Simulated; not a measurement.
# Band structure of AgCl

Chlorargyrite (AgCl) in the cubic space group Fm3̄m, a = 5.549 Å. The plot shows bands calculated with the r²SCAN functional (a plane-wave cutoff of 500 eV and 8 × 8 × 8 k-points). Dots are the computed points. Zero is the top of the valence band.

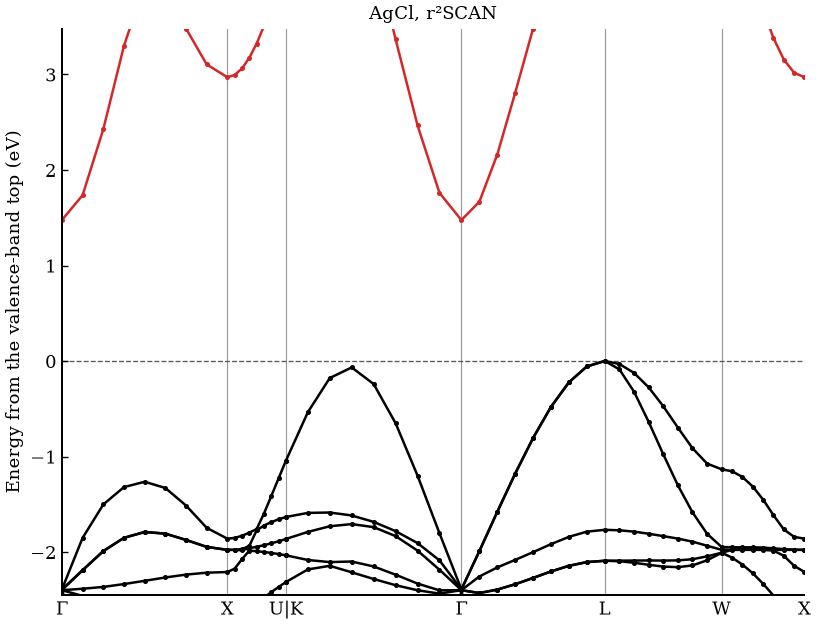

**Where on the path is the highest filled state?** At L.

**Where is the bottom of the conduction band?** At Γ.

**Is the gap on this path direct, and how large is it?** Indirect, 1.48 eV; the smallest vertical gap is 3.56 eV.

Spin–orbit coupling isn't included.

What the underlying runs cost (r2SCAN, AgCl, 2 atoms, k-mesh 8×8×8, cutoff 500 eV), all on 4 threads of Intel Xeon 6975P-C (Granite Rapids), shared host:

| run | dense mesh | wall time |
| --- | --- | --- |
| SCF | – | 1.3 s |
| SCF, dense-mesh levels and bands, from a saved state | 16×16×16 | 2.5 s |
